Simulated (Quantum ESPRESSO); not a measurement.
**SiC (F-43m): phonons against volume**

Which modes of SiC drive its thermal expansion?

Program: Quantum ESPRESSO 7.5. Level of theory: DFT PBE, scalar-relativistic, plane waves, GBRV ultrasoft pseudopotentials. Results are calculated unless marked as measured.

**What experiment says.**

“On melting of silicon carbide under pressure” (2012, arxiv:1210.3244) quotes from earlier work for SiC, 3C polytype (zincblende) (single crystals from silicon oxide and carbon black reaction at 2800 K, annealed in air): lattice constant a (a of cubic 3C-SiC starting crystals) 4.357 Å [Starting-material characterisation; no method, uncertainty or temperature given].

“Non-Destructive Mechanical Characterization of Sic Fibers by Raman Spectroscopy” (2007, arxiv:cond-mat/0701342) reports for SiC, beta-SiC (3C, zinc blende), by micro-Raman backscattering, 514.5 nm (near-stoichiometric polycrystalline SiC fibers (Hi-S, SA, Sylramic; C/Si below 1.1), cross sections, 300 K): Raman mode (TO at Gamma (degenerate TO1/TO2), approximate peak position) about 796 cm⁻¹ [polymer-derived SiC fibers with excess carbon and stacking disorder; satellite line near …].

“Optical properties of silicon carbide for astrophysical applications I. New laboratory infrared reflectance spectra and optical constants” (2008, arxiv:0803.1210) reports for SiC, 3C (zinc blende), by FTIR reflectance, classical dispersion analysis (high-purity CVD 3C-SiC wafer, 292 K): infrared mode (TO at Gamma) about 797.5 cm⁻¹ [TO position from reflectance band and dispersion fit; imperfect surface polish].

### Step 1. The starting structure

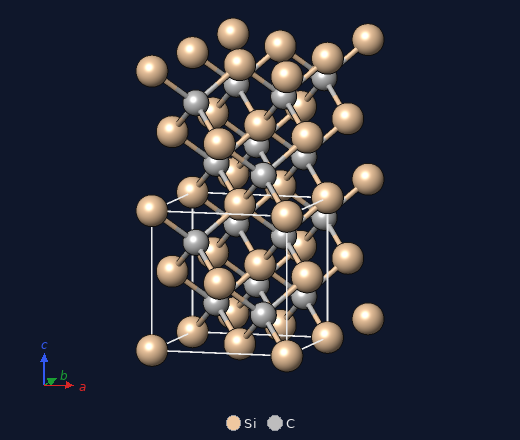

Start, viewed slightly off an axis; silicon light orange, carbon light grey. 1×2×2 cells are drawn. This picture shows the conventional cell, with its axes. Bonds to atoms that aren't drawn are left out. Some periodic images of atoms are drawn too.

As a file:

```cif
data_structure
_symmetry_space_group_name_H-M 'F-43m'
_symmetry_Int_Tables_number 216
_cell_length_a 4.3580
_cell_length_b 4.3580
_cell_length_c 4.3580
_cell_angle_alpha 90.000
_cell_angle_beta 90.000
_cell_angle_gamma 90.000
_cell_volume 82.77
loop_
_atom_site_label
_atom_site_type_symbol
_atom_site_symmetry_multiplicity
_atom_site_Wyckoff_symbol
_atom_site_fract_x
_atom_site_fract_y
_atom_site_fract_z
_atom_site_occupancy
Si1 Si 4 a 0.00000 0.00000 0.00000 1
C1 C 4 d 0.25000 0.25000 0.75000 1
```

### Step 2. A first coarse run

Before spending time, one coarse run tells the gap and the pressure of the starting cell.

probe.in

```
&control
   calculation = 'scf'
   prefix = 'x'
   outdir = './tmp'
   pseudo_dir = './pseudo'
   tprnfor = .true.
   tstress = .true.
   verbosity = 'high'
/
&system
   ibrav = 0
   nat = 2
   ntyp = 2
   ecutwfc = 45.0
   ecutrho = 270.0
   occupations = 'smearing'
   smearing = 'gaussian'
   degauss = 0.01
/
&electrons
   conv_thr = 1.0d-07
   mixing_beta = 0.7
   electron_maxstep = 100
/
ATOMIC_SPECIES
 Si     28.0850  Si.upf
 C      12.0110  C.upf
CELL_PARAMETERS angstrom
     0.000000000    2.179000000    2.179000000
     2.179000000    0.000000000    2.179000000
     2.179000000    2.179000000    0.000000000
ATOMIC_POSITIONS crystal
 Si     0.000000000   0.000000000   0.000000000
 C      0.250000000   0.250000000   0.250000000
K_POINTS automatic
 8 8 8 0 0 0
```

Started as:

```
OMP_NUM_THREADS=1 mpirun -n 4 pw.x -nk 4 -in probe.in > probe.out
```

Output:

```text
Program PWSCF v.7.5

     This program is part of the open-source Quantum ESPRESSO suite
     for quantum simulation of materials; please cite
         "P. Giannozzi et al., J. Phys.:Condens. Matter 21 395502 (2009);
         "P. Giannozzi et al., J. Phys.:Condens. Matter 29 465901 (2017);
         "P. Giannozzi et al., J. Chem. Phys. 152 154105 (2020);
     in publications or presentations arising from this work. More details at

     Message from routine setup:
     using ibrav=0 with symmetry is DISCOURAGED, use correct ibrav instead

     G-vector sticks info
     --------------------
     sticks:   dense  smooth     PW     G-vecs:    dense   smooth      PW
     Sum         637     421    139                10417     5769    1067

     Using Slab Decomposition

     bravais-lattice index     =            0
     lattice parameter (alat)  =       5.8233  a.u.
     unit-cell volume          =     139.6363 (a.u.)^3
     number of atoms/cell      =            2
     number of atomic types    =            2
     number of electrons       =         8.00
     number of Kohn-Sham states=            8
     kinetic-energy cutoff     =      45.0000  Ry
     charge density cutoff     =     270.0000  Ry
     scf convergence threshold =      1.0E-07
     mixing beta               =       0.7000
     number of iterations used =            8  plain     mixing
     Exchange-correlation= SLA  PW   PBE  PBE
                           (   1   4   3   4   0   0   0)

     celldm(1)=   5.823326  celldm(2)=   0.000000  celldm(3)=   0.000000
     celldm(4)=   0.000000  celldm(5)=   0.000000  celldm(6)=   0.000000

     crystal axes: (cart. coord. in units of alat)
               a(1) = (   0.000000   0.707107   0.707107 )
               a(2) = (   0.707107   0.000000   0.707107 )
               a(3) = (   0.707107   0.707107   0.000000 )

     reciprocal axes: (cart. coord. in units 2 pi/alat)
               b(1) = ( -0.707107  0.707107  0.707107 )
               b(2) = (  0.707107 -0.707107  0.707107 )
               b(3) = (  0.707107  0.707107 -0.707107 )

     PseudoPot. # 1 for Si read from file:
     ./pseudo/Si.upf
     Pseudo is Ultrasoft + core correction, Zval =  4.0
     Using radial grid of  899 points,  6 beta functions with:
                l(1) =   0
                l(2) =   0
                l(3) =   1
                l(4) =   1
                l(5) =   2
                l(6) =   2
     Q(r) pseudized with  8 coefficients,  rinner =    0.900   0.900   0.900
                                                       0.900   0.900

     PseudoPot. # 2 for C  read from file:
     ./pseudo/C.upf
     Pseudo is Ultrasoft + core correction, Zval =  4.0
     Using radial grid of  721 points,  4 beta functions with:
                l(1) =   0
                l(2) =   0
                l(3) =   1
                l(4) =   1
     Q(r) pseudized with  8 coefficients,  rinner =    1.100   1.100   1.100

     atomic species   valence    mass     pseudopotential
     Si                4.00    28.08500     Si( 1.00)
     C                 4.00    12.01100     C ( 1.00)

     24 Sym. Ops. (no inversion) found

                                    s                        frac. trans.

      isym =  1     identity

 cryst.   s( 1) = (     1          0          0      )
                  (     0          1          0      )
                  (     0          0          1      )

 cart.    s( 1) = (  1.0000000 -0.0000000  0.0000000 )
                  ( -0.0000000  1.0000000  0.0000000 )
                  ( -0.0000000  0.0000000  1.0000000 )

      isym =  2     180 deg rotation - cart. axis [0,0,1]

 cryst.   s( 2) = (     0          1         -1      )
                  (     1          0         -1      )
                  (     0          0         -1      )

 cart.    s( 2) = ( -1.0000000  0.0000000  0.0000000 )
                  (  0.0000000 -1.0000000  0.0000000 )
                  (  0.0000000 -0.0000000  1.0000000 )

      isym =  3     180 deg rotation - cart. axis [0,1,0]

 cryst.   s( 3) = (     0         -1          1      )
                  (     0         -1          0      )
                  (     1         -1          0      )

 cart.    s( 3) = ( -1.0000000 -0.0000000 -0.0000000 )
                  (  0.0000000  1.0000000 -0.0000000 )
                  (  0.0000000  0.0000000 -1.0000000 )

      isym =  4     180 deg rotation - cart. axis [1,0,0]

 cryst.   s( 4) = (    -1          0          0      )
                  (    -1          0          1      )
                  (    -1          1          0      )

 cart.    s( 4) = (  1.0000000  0.0000000 -0.0000000 )
                  ( -0.0000000 -1.0000000 -0.0000000 )
                  ( -0.0000000 -0.0000000 -1.0000000 )

      isym =  5     120 deg rotation - cart. axis [-1,-1,-1]

 cryst.   s( 5) = (     0          0          1      )
[...]
cart.    s( 5) = (  0.0000000  1.0000000 -0.0000000 )
[...]
isym =  6     120 deg rotation - cart. axis [-1,1,1]

 cryst.   s( 6) = (     1         -1          0      )
[...]
cart.    s( 6) = ( -0.0000000 -1.0000000 -0.0000000 )
[...]
isym =  7     120 deg rotation - cart. axis [1,1,-1]

 cryst.   s( 7) = (    -1          1          0      )
[...]
cart.    s( 7) = ( -0.0000000  1.0000000  0.0000000 )
[...]
isym =  8     120 deg rotation - cart. axis [1,-1,1]

 cryst.   s( 8) = (     0          0         -1      )
[...]
cart.    s( 8) = (  0.0000000 -1.0000000  0.0000000 )
[...]
isym =  9     120 deg rotation - cart. axis [1,1,1]

 cryst.   s( 9) = (     0          1          0      )
[...]
cart.    s( 9) = ( -0.0000000  0.0000000  1.0000000 )
[...]
isym = 10     120 deg rotation - cart. axis [-1,1,-1]

 cryst.   s(10) = (    -1          0          1      )
[...]
cart.    s(10) = (  0.0000000 -0.0000000  1.0000000 )
[...]
isym = 11     120 deg rotation - cart. axis [1,-1,-1]

 cryst.   s(11) = (     1          0         -1      )
[...]
cart.    s(11) = (  0.0000000  0.0000000 -1.0000000 )
[...]
isym = 12     120 deg rotation - cart. axis [-1,-1,1]

 cryst.   s(12) = (     0         -1          0      )
[...]
cart.    s(12) = ( -0.0000000 -0.0000000 -1.0000000 )
[...]
isym = 13     inv. 180 deg rotation - cart. axis [1,1,0]

[...]
k = 0.3536 0.1768-0.1768 (   703 PWs)   bands (ev):

    -3.6170   3.4508   7.8708   7.9228  14.8610  17.0580  18.2622  18.9091

     occupation numbers
     1.0000   1.0000   1.0000   1.0000   0.0000   0.0000   0.0000   0.0000

          k =-0.2652-0.4419 0.4419 (   712 PWs)   bands (ev):

[...]
occupation numbers
[...]
k =-0.1768-0.3536 0.3536 (   714 PWs)   bands (ev):

[...]
occupation numbers
[...]
k =-0.0884-0.2652 0.2652 (   720 PWs)   bands (ev):

[...]
occupation numbers
[...]
k = 0.0000-0.1768 0.1768 (   706 PWs)   bands (ev):

[...]
occupation numbers
[...]
k = 0.3536 0.0000 0.0000 (   713 PWs)   bands (ev):

[...]
occupation numbers
[...]
k = 0.4419 0.0884-0.0884 (   710 PWs)   bands (ev):

[...]
occupation numbers
[...]
k =-0.1768-0.5303 0.5303 (   711 PWs)   bands (ev):

[...]
occupation numbers
[...]
k =-0.0884-0.4419 0.4419 (   710 PWs)   bands (ev):

[...]
occupation numbers
[...]
k = 0.0000-0.3536 0.3536 (   708 PWs)   bands (ev):

[...]
k = 0.5303-0.0000 0.0000 (   709 PWs)   bands (ev):

[...]
k =-0.0884-0.6187 0.6187 (   714 PWs)   bands (ev):

[...]
k = 0.0000-0.5303 0.5303 (   718 PWs)   bands (ev):

[...]
k =-0.7071 0.0000 0.0000 (   724 PWs)   bands (ev):

[...]
k = 0.3536 0.1768 0.0000 (   708 PWs)   bands (ev):

[...]
occupation numbers
[...]
k =-0.2652-0.4419 0.6187 (   712 PWs)   bands (ev):

[...]
occupation numbers
[...]
k =-0.1768-0.3536 0.5303 (   714 PWs)   bands (ev):

[...]
occupation numbers
[...]
k =-0.1768-0.5303 0.7071 (   712 PWs)   bands (ev):

[...]
occupation numbers
[...]
k =-0.0884-0.4419 0.6187 (   713 PWs)   bands (ev):

    -1.1267   2.3278   4.4661   6.0639  13.8011  17.5503  19.2918  21.6494

     occupation numbers
     1.0000   1.0000   1.0000   1.0000   0.0000   0.0000   0.0000   0.0000

          k = 0.0000-0.3536 0.5303 (   712 PWs)   bands (ev):

    -1.4818   2.6296   4.2005   6.6293  14.4949  17.8339  19.2454  20.9392

     occupation numbers
     1.0000   1.0000   1.0000   1.0000   0.0000   0.0000   0.0000   0.0000

          k =-0.7071 0.1768-0.0000 (   714 PWs)   bands (ev):

    -0.8057   1.9705   5.3910   5.4149  12.5234  15.4695  21.4102  22.7672

     occupation numbers
     1.0000   1.0000   1.0000   1.0000   0.0000   0.0000   0.0000   0.0000

          k =-0.7071 0.3536 0.0000 (   724 PWs)   bands (ev):

    -0.6843   2.4370   4.4714   4.7725  14.6705  18.9105  18.9117  19.2327

     occupation numbers
     1.0000   1.0000   1.0000   1.0000   0.0000   0.0000   0.0000   0.0000

     the Fermi energy is    10.2788 ev

!    total energy              =     -21.11717185 Ry
     estimated scf accuracy    <       0.00000008 Ry
     smearing contrib. (-TS)   =      -0.00000000 Ry
     internal energy E=F+TS    =     -21.11717185 Ry

     The total energy is F=E-TS. E is the sum of the following terms:
     one-electron contribution =       5.59972822 Ry
     hartree contribution      =       2.33518668 Ry
     xc contribution           =      -8.12086498 Ry
     ewald contribution        =     -20.93122177 Ry

     convergence has been achieved in   6 iterations

     Forces acting on atoms (cartesian axes, Ry/au):

     atom    1 type  1   force =     0.00000000    0.00000000    0.00000000
     atom    2 type  2   force =     0.00000000    0.00000000    0.00000000
     The non-local contrib.  to forces
     atom    1 type  1   force =     0.00000000    0.00000000    0.00000000
     atom    2 type  2   force =     0.00000000   -0.00000000    0.00000000
     The ionic contribution  to forces
     atom    1 type  1   force =    -0.00000000   -0.00000000   -0.00000000
     atom    2 type  2   force =     0.00000000    0.00000000    0.00000000
     The local contribution  to forces
     atom    1 type  1   force =     0.00000000    0.00000000   -0.00000000
     atom    2 type  2   force =     0.00000000    0.00000000    0.00000000
     The core correction contribution to forces
     atom    1 type  1   force =     0.00000000    0.00000000   -0.00000000
     atom    2 type  2   force =    -0.00000000   -0.00000000   -0.00000000
     The Hubbard contrib.    to forces
     atom    1 type  1   force =     0.00000000    0.00000000    0.00000000
     atom    2 type  2   force =     0.00000000    0.00000000    0.00000000
     The SCF correction term to forces
     atom    1 type  1   force =     0.00000000   -0.00000000   -0.00000000
     atom    2 type  2   force =     0.00000000    0.00000000   -0.00000000

     Total force =     0.000000     Total SCF correction =     0.000000

     Computing stress (Cartesian axis) and pressure

          total   stress  (Ry/bohr**3)                   (kbar)     P=       30.44
   0.00020693  -0.00000000  -0.00000000           30.44       -0.00       -0.00
  -0.00000000   0.00020693   0.00000000           -0.00       30.44        0.00
  -0.00000000   0.00000000   0.00020693           -0.00        0.00       30.44

     kinetic stress (kbar)   6966.31     -0.00      0.00
                               -0.00   6966.31      0.00
                                0.00      0.00   6966.31

     local   stress (kbar)   -979.14      0.00      0.00
                                0.00   -979.14      0.00
                                0.00      0.00   -979.14

     nonloc. stress (kbar)   2769.69      0.00      0.00
                               -0.00   2769.69     -0.00
                                0.00     -0.00   2769.69

     hartree stress (kbar)    820.03     -0.00      0.00
                               -0.00    820.03      0.00
                                0.00      0.00    820.03

     exc-cor stress (kbar)   -123.39      0.00     -0.00
                                0.00   -123.39     -0.00
                               -0.00     -0.00   -123.39

     corecor stress (kbar)  -2072.80     -0.00      0.00
                               -0.00  -2072.80      0.00
                                0.00      0.00  -2072.80

     ewald   stress (kbar)  -7350.26      0.00      0.00
                                0.00  -7350.26      0.00
                                0.00      0.00  -7350.26

     hubbard stress (kbar)      0.00      0.00      0.00
                                0.00      0.00      0.00
                                0.00      0.00      0.00

     DFT-D   stress (kbar)      0.00      0.00      0.00
[...]
XDM     stress (kbar)      0.00      0.00      0.00
[...]
dft-nl  stress (kbar)      0.00      0.00      0.00
                                0.00      0.00      0.00
                                0.00      0.00      0.00

     TS-vdW  stress (kbar)      0.00      0.00      0.00
                                0.00      0.00      0.00
                                0.00      0.00      0.00

     MDB     stress (kbar)      0.00      0.00      0.00
                                0.00      0.00      0.00
                                0.00      0.00      0.00

     3D-RISM stress (kbar)      0.00      0.00      0.00
                                0.00      0.00      0.00
                                0.00      0.00      0.00

     Writing all to output data dir ./tmp/x.save/ :
     XML data file, charge density, pseudopotentials, collected wavefunctions

   JOB DONE.
```

Elapsed: 1.7 s, on 4 MPI ranks of Arm Neoverse V1, shared host; 6.3 s of CPU time.

This step gave:

```
volume per atom   : 10.35 Å³
pressure          : 3.044 GPa
gap on the k-mesh : 1.369 eV
```

The start is under 3.0 GPa at this level and looks like an insulator or semiconductor on this mesh.

(Continued in part 2 of 8.)

[Logs are printed without paths, hosts, clocks, repeated set-up lines and the standing remarks that a program may print on its own settings, such as how far it seeks lower states.]

[Hosts, paths, dates, database ids (printed as entryN), source tags and the programs' standing remarks are cut or masked in the printed files.]

[A step with changed settings may run another functional than the one named; its input shows which.]

[Of the runs on displaced cells, only some may be shown.]
